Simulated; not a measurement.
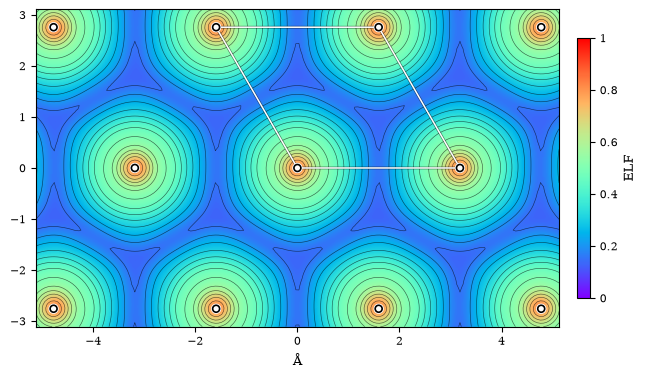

Figure 1: Hg. Electron localisation function on the (001) plane of the conventional cell. Circles mark the nuclei in the plane (Hg).

Space group P6₃/mmc; a structure from a database of computed crystals, not necessarily the ambient phase.

Theory: DFT PBE+D3(BJ), scalar-relativistic, plane waves, PAW.

Core electrons are frozen (PAW), so the fields are smoothed inside the atomic spheres.

```xyz
2
Lattice="3.1846 0.0000 0.0000 -1.5923 2.7579 0.0000 0.0000 0.0000 5.6033" Properties=species:S:1:pos:R:3 pbc="T T T"
Hg    1.5923    0.9193    4.2025
Hg    0.0000    1.8386    1.4008
```

Q: What does the map show?

A:
- The plane passes through Hg nuclei.
- Hg–Hg (3.18 Å): the ELF is about 0.15 at the midpoint (no shared electron pair shows on this line).
- The features right at Hg lie inside the PAW spheres, where the map follows smoothed inner orbitals and isn't to be read closely.

Run time: the PBE+D3(BJ) single point behind this (2 atoms in its input) needed 8.1 s (wall time) on one thread of Arm Neoverse V1. The host was shared with other jobs. The program was a development build.
